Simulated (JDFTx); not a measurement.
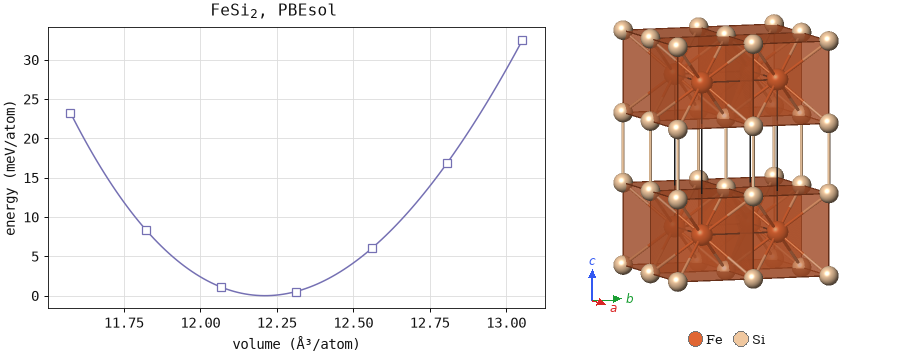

How it was computed, with JDFTx 1.7.0 (patched build): plane-wave DFT, collinear spins; energies at scaled volumes of the given cell, shape and fractions fixed, counted from the fit's minimum, third-order Birch-Murnaghan fit. Level: PBEsol, collinear spin.

k mesh 10×10×5; occupations Fermi–Dirac; smearing width 0.05 eV; potentials PseudoDojo SR PBEsol 0.4.1 standard; wave cutoff 1225 eV; density cutoff 9796 eV.

Cell as given: a = 2.684 Å, b = 2.684 Å, c = 5.128 Å, α = 90.00°, β = 90.00°, γ = 90.00°; 3 atoms.

Figure. Energy against volume for FeSi₂, space group P4/mmm (No. 123). The conventional cell is drawn beside the plot.

A third-order Birch–Murnaghan fit gives V0 = 12.21 Å³/atom, B0 = 204 GPa and B′ = 4.7. The energy is 23.25 meV/atom at volume 11.57 Å³/atom and 32.50 meV/atom at 13.05 Å³/atom; the lowest computed point is at volume 12.31 Å³/atom (0.53 meV/atom), in a single well.

Limits of the calculation: shape and atomic fractions are frozen while scaling, which makes layered, chain and framework solids too stiff.
